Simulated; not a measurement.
# GaAs: infrared lines

GaAs in the cubic space group F4̄3m; a = 5.603 Å. Zone-centre modes computed with LDA from displaced atoms in supercells that cover a 6 × 6 × 6 mesh of wavevectors (a plane-wave cutoff of 420 eV and 12 × 12 × 12 k-points for the unit cell), at the computed lattice constants. Each line is drawn with a width of 8 cm⁻¹, chosen for the plot; the lines are those of transverse modes, and the longitudinal ones of polar modes lie higher.

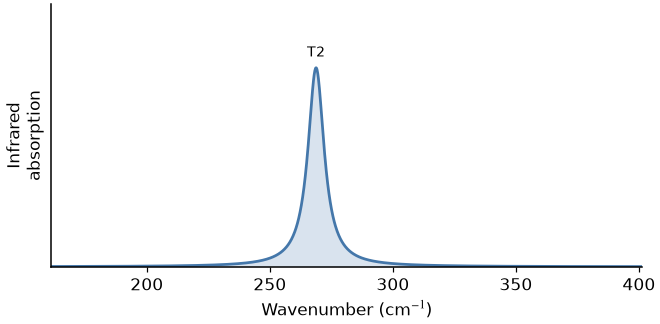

With two atoms in the primitive cell there are 3 optical modes. The two transverse ones lie at 268.8 cm⁻¹; the longitudinal one is lifted by its electric field.

Measured cost: 18 min on 1 × NVIDIA GB200 (shared by up to 2 runs) with 18 threads of Arm Neoverse V2, shared host (finite-displacement phonons and thermal conductivity, LDA, GaAs, 2 atoms in the unit cell, k-mesh 12×12×12, cutoff 420 eV, q-mesh 6×6×6, third-order supercell 3×3×3, dense mesh 19×19×19).
